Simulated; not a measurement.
# SiO2: what the fields show

```xyz
9
Lattice="4.9294 0.0000 0.0000 -2.4647 4.2690 0.0000 0.0000 0.0000 5.4137" Properties=species:S:1:pos:R:3 pbc="T T T"
Si    2.3016    0.0000    3.6092
Si   -1.1508    1.9933    1.8045
Si    1.3139    2.2757    0.0000
O     1.3526    1.1632    4.2264
O     3.2457    0.5898    2.4219
O     2.7958    2.5160    0.6173
O     0.3311    1.7530    1.1873
O    -1.1121    3.1058    2.9918
O     0.7810    3.6792    4.7964
```

Space group P3₂21; computed pressure about 2 GPa in this cell.

Computed with DFT PBE, scalar-relativistic, plane waves, PAW.

Core electrons are frozen (PAW), and the valence fields are smoothed inside the atomic spheres.

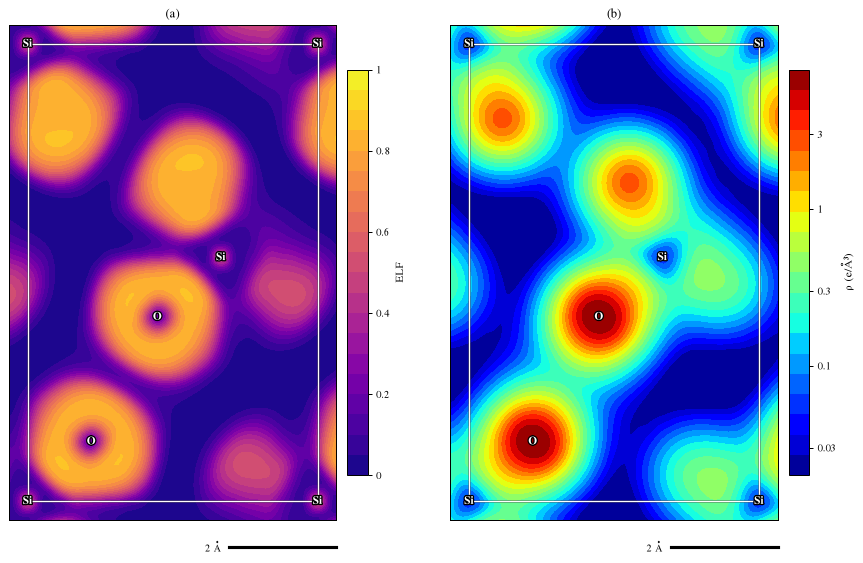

Figure 1. (a) electron localisation function; (b) valence electron density on the (110) plane of the conventional cell.

### What do the fields say about this system?

- The plane passes through Si and O nuclei.
- Atoms just off the plane (O, 0.5 Å away) can leave unmarked features too.
- Si–O (1.63 Å): the density is about 1.2 e/Å³ at the midpoint; the ELF peaks at about 0.85 between the atoms, as expected for a shared but strongly polarised pair.
- Between the atoms the lowest density in this plane is 0.008 e/Å³.
- The ELF also peaks beside O, away from the bonds: lone-pair regions.

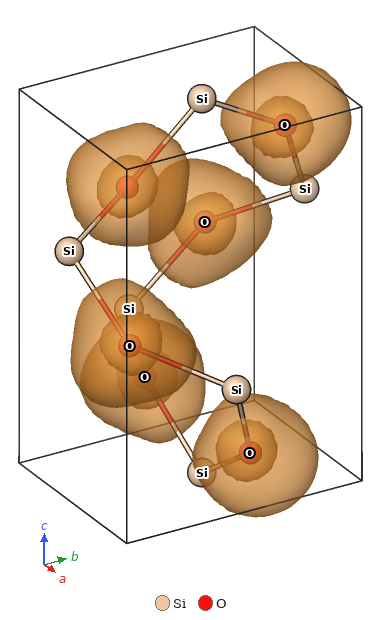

Figure 2. Isosurface of the electron localisation function at 0.75 (orange), seen slightly off an axis. Only the valence region is drawn (cores and ρ < 0.01 e/Å³ removed). Sticks mark near contacts.

### What do the ELF domains correspond to?

At this value the surface marks out six regions on O in which the atom's valence shell and bonds are merged, counted in one cell of 9 atoms. Regions shared between cells count once. Profiles from the grid: Si–O (1.62 Å): the ELF peaks at about 0.85 between the atoms, as expected for a shared but strongly polarised pair.

### Metal or insulator at this level of theory?

It is gapped, with a Kohn–Sham gap of 5.8 eV on the k-point mesh (the band edges may lie off the mesh, which would make the gap smaller).

Time and hardware: the PBE relaxation behind this (9 atoms in its input) took 16 s of wall time on 4 threads of Arm Neoverse V1, with a peak memory of 0.41 GiB. The command was `dft run input.yaml --threads 4 --pin off --max-ram 16384MiB --backend cpu --events-out ev --progress --plain --runs-dir out`. The host was shared with other jobs. The program was a development build.
